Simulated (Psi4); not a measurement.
# SiS (SMILES [Si-]#[S+]) at B3LYP/cc-pVTZ

Aim: the vertical ionisation energy of SiS at B3LYP/cc-pVTZ, from 2 runs. 

The results are computed with Psi4 1.11.

**Measured values to compare with.**

NIST CCCBDB quotes, for the gas: dipole moment 1.73 D.

The results are compared with them further down.

### Step 1. Starting point

SiS: 2 atoms, total charge 0, spin state singlet. As SMILES, `[Si-]#[S+]`. The bond length is the measured one.

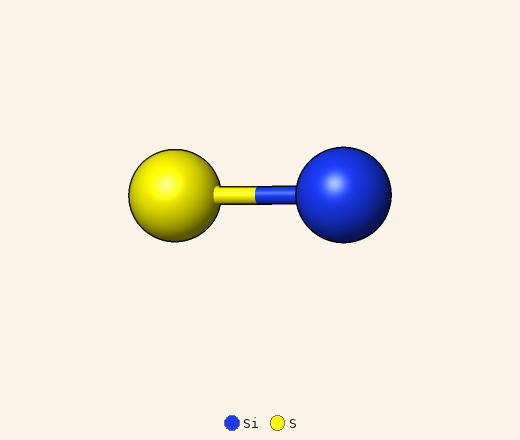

Viewed from a chosen angle; silicon blue, sulfur yellow.

### Step 2. A single-point energy at B3LYP/cc-pVTZ

job.py

```python
import psi4

psi4.set_memory(1600000000)
psi4.set_num_threads(1)
psi4.set_output_file('psi4.out', False)

m = psi4.geometry("""
Si     0.00000000     0.00000000     0.00000000
S      0.00000000     0.00000000     3.64588830
units au
symmetry c1
no_reorient
no_com
""")

psi4.set_options({
    'puream': True,
    'e_convergence': 1e-09,
    'd_convergence': 1e-08,
    'scf_type': 'pk',
    'dft_radial_points': 99,
    'dft_spherical_points': 590,
})

result = psi4.energy('b3lyp/cc-pVTZ')
print(f'total energy {result:.8f} hartree = {result * 27.211386:.5f} eV')
```

On the command line:

```sh
python job.py
```

psi4.out:

```text
[...]
  Running in c1 symmetry.
[...]
  Nuclear repulsion =   61.439073709416711
[...]
  Multiplicity = 1
[...]
  Nalpha       = 15
  Nbeta        = 15
[...]
    Number of basis functions: 68
[...]
   @RKS iter   1:  -687.65441683183019   -2.50941e-01   6.79041e-03 DIIS/ADIIS
[...]
   @RKS iter  11:  -687.75875310661570   -2.27374e-13   1.64055e-10 DIIS
[...]
    Orbital Energies [Eh]
    ---------------------
    Doubly Occupied:
       1A    -88.880066     2A    -66.182561     3A     -7.933824
       4A     -5.894238     5A     -5.894238     6A     -5.893280
       7A     -5.322253     8A     -3.681899     9A     -3.681899
      10A     -3.676023    11A     -0.713877    12A     -0.439553
      13A     -0.292995    14A     -0.292995    15A     -0.286935
[...]
  @RKS Final Energy:  -687.75875310661570
   => Energetics <=
    Nuclear Repulsion Energy =             61.4390737094167108
    One-Electron Energy =               -1073.5641969241016795
    Two-Electron Energy =                 361.8742104420774126
    DFT Exchange-Correlation Energy =     -37.5078403340081223
    Empirical Dispersion Energy =           0.0000000000000000
    VV10 Nonlocal Energy =                  0.0000000000000000
    Total Energy =                       -687.7587531066156998
[...]
 Multipole Moments:
 ------------------------------------------------------------------------------------
     Multipole            Electronic (a.u.)      Nuclear  (a.u.)        Total (a.u.)
 ------------------------------------------------------------------------------------
 L = 1.  Multiply by 2.5417464519 to convert [e a0] to [Debye]
 Dipole X            :         -0.0000000            0.0000000           -0.0000000
 Dipole Y            :          0.0000000            0.0000000            0.0000000
 Dipole Z            :        -59.0225582           58.3342128           -0.6883454
 Magnitude           :                                                    0.6883454
[...]
```

Standard output:

```text
total energy -687.75875311 hartree = -18714.86891 eV
```

Run time: 15 s. Hardware: 1 thread of Intel Xeon Platinum 8259CL at 2.50GHz (Skylake/Cascade Lake), shared host; peak memory 0.65 GiB.

### Step 3. The doublet cation

job.inp

```
memory 1.6 GB

molecule {
  1 2
  Si
  S 1 r2

  r2 = 1.929321
  symmetry c1
}

set {
  basis                cc-pVTZ
  reference            uks
  puream               true
  e_convergence        1e-09
  d_convergence        1e-08
  scf_type             pk
  dft_radial_points    99
  dft_spherical_points 590
  maxiter              100
}

e, wfn = energy('b3lyp', return_wfn=True)
oeprop(wfn, 'WIBERG_LOWDIN_INDICES', 'MULLIKEN_CHARGES', 'MAYER_INDICES')
```

On the command line:

```sh
psi4 job.inp job.out -n 1
```

job.out:

```text
[...]
  Running in c1 symmetry.
[...]
  Nuclear repulsion =   61.439073741528745
[...]
  Multiplicity = 2
[...]
  Nalpha       = 15
  Nbeta        = 14
[...]
    Number of basis functions: 68
[...]
   @UKS iter   1:  -687.28009134235856    1.23384e-01   5.93811e-03 DIIS/ADIIS
[...]
   @UKS iter  13:  -687.37562397735189   -4.77485e-12   2.93569e-09 DIIS
[...]
   @S^2 Observed:                7.568086663E-01
[...]
    Orbital Energies [Eh]
    ---------------------
    Alpha Occupied:
       1A    -89.183146     2A    -66.509502     3A     -8.231704
       4A     -6.199717     5A     -6.189391     6A     -6.189391
       7A     -5.643151     8A     -4.002399     9A     -4.001019
      10A     -4.001019    11A     -1.001593    12A     -0.730640
      13A     -0.586922    14A     -0.554357    15A     -0.554357
    Alpha Virtual:
      16A     -0.351032    17A     -0.351032    18A     -0.205347
      19A     -0.091313    20A     -0.052529    21A     -0.052529
      22A     -0.052528    23A     -0.052528    24A     -0.016294
      25A      0.004791    26A      0.031287    27A      0.031287
[...]
  @UKS Final Energy:  -687.37562397735189
   => Energetics <=
    Nuclear Repulsion Energy =             61.4390737415287447
    One-Electron Energy =               -1064.6494307869293152
    Two-Electron Energy =                 353.1012606980197575
    DFT Exchange-Correlation Energy =     -37.2665276299712005
    Empirical Dispersion Energy =           0.0000000000000000
    VV10 Nonlocal Energy =                  0.0000000000000000
    Total Energy =                       -687.3756239773518928
[...]
 Multipole Moments:
 ------------------------------------------------------------------------------------
     Multipole            Electronic (a.u.)      Nuclear  (a.u.)        Total (a.u.)
 ------------------------------------------------------------------------------------
 L = 1.  Multiply by 2.5417464519 to convert [e a0] to [Debye]
 Dipole X            :          0.0000000            0.0000000            0.0000000
 Dipole Y            :         -0.0000000            0.0000000           -0.0000000
 Dipole Z            :         -1.4004973            0.0013275           -1.3991698
 Magnitude           :                                                    1.3991698
[...]
  Mulliken Charges: (a.u.)
   Center  Symbol    Alpha    Beta     Spin     Total
       1    SI     6.91228  6.32267  0.58961  0.76505
       2     S     8.08772  7.67733  0.41039  0.23495
   Total alpha = 15.00000, Total beta = 14.00000, Total charge =  1.00000
  Mayer Bond Indices:
  Total Bond Index:
  Irrep: 1 Size: 2 x 2
                 1                   2
[...]
```

It took 20 s on 1 thread of Intel Xeon Platinum 8259CL at 2.50GHz (Skylake/Cascade Lake), shared host; peak memory 0.65 GiB.

### Step 4. What came out

At B3LYP/cc-pVTZ:

| quantity | value |
| --- | --- |
| singlet SiS: total energy | -687.75875 Eh |
| singlet SiS: dipole moment | 1.75 D |
| singlet SiS: HOMO energy | -7.81 eV |
| singlet SiS: LUMO energy | -2.46 eV |
| singlet SiS: HOMO–LUMO gap | 5.34 eV |
| doublet cation: total energy | -687.37562 Eh |
| doublet cation: HOMO energy (highest over α and β) | -14.94 eV |
| doublet cation: LUMO energy (lowest over α and β) | -13.05 eV |
| doublet cation: ⟨S²⟩ | 0.757 |
| vertical ionisation energy (to the doublet cation) | 10.425 eV |

In words: The vertical ionisation energy comes to 10.43 eV (1006 kJ/mol). The negative HOMO energy of the first species, 7.81 eV, lies 2.62 eV below that difference. At B3LYP/cc-pVTZ: Experiment gives 1.73 D for the dipole moment (NIST CCCBDB), so the computed value is 0.02 D (1.1 %) too high.
